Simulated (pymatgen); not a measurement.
# CuAu₃: X-ray and neutron lines compared

CuAu₃ in the cubic space group Pm3̄m, a = 3.980 Å. Both patterns were computed from this one structure by kinematic theory, for Co Kα₁ radiation (1.7890 Å) and neutrons of 1.594 Å (nuclear scattering alone). The axis Q = 4π sin θ/λ doesn’t depend on the wavelength, so lines of the same planes stand at the same place.

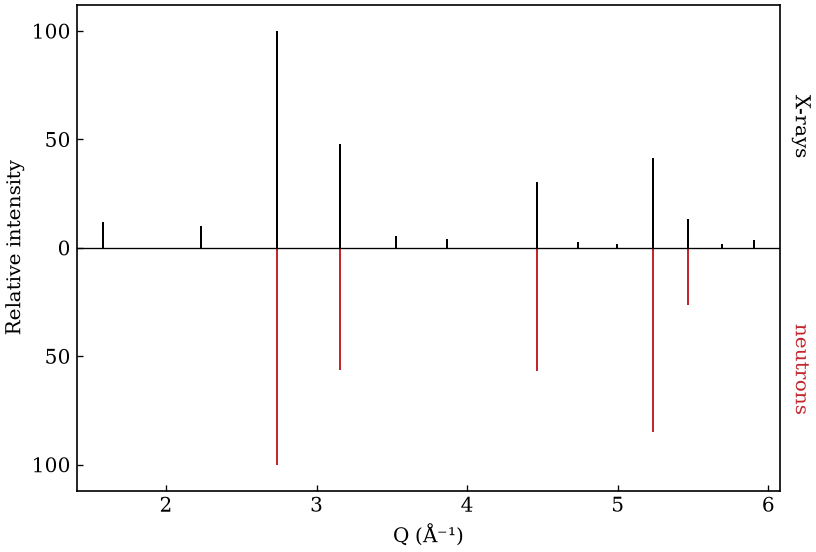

(111), at d = 2.298 Å, is the strongest line with both in the range shown. (311) goes from 41 % with X-rays to 85 % with neutrons. X-rays scatter from electrons, so Au with 79 of them outweighs Cu with 29, and the atoms' scattering falls off towards high Q. Neutrons scatter from nuclei, without such a fall-off, and with scattering lengths that have nothing to do with the number of electrons: 7.6 fm for Au and 7.7 fm for Cu. The X-ray pattern was computed with B factors of 0.4 to 0.5 Å², the neutron pattern with B factors of 0.7 to 0.9 Å². Both patterns are scaled to their strongest line in the range shown; lines under about 0.5 % are missing.

Run times and hardware (pymatgen, CuAu3), all on 1 thread of Arm Neoverse V2, shared host:

| run | wall time |
| --- | --- |
| X-ray powder pattern | 1.2 s |
| neutron powder pattern | 1.2 s |
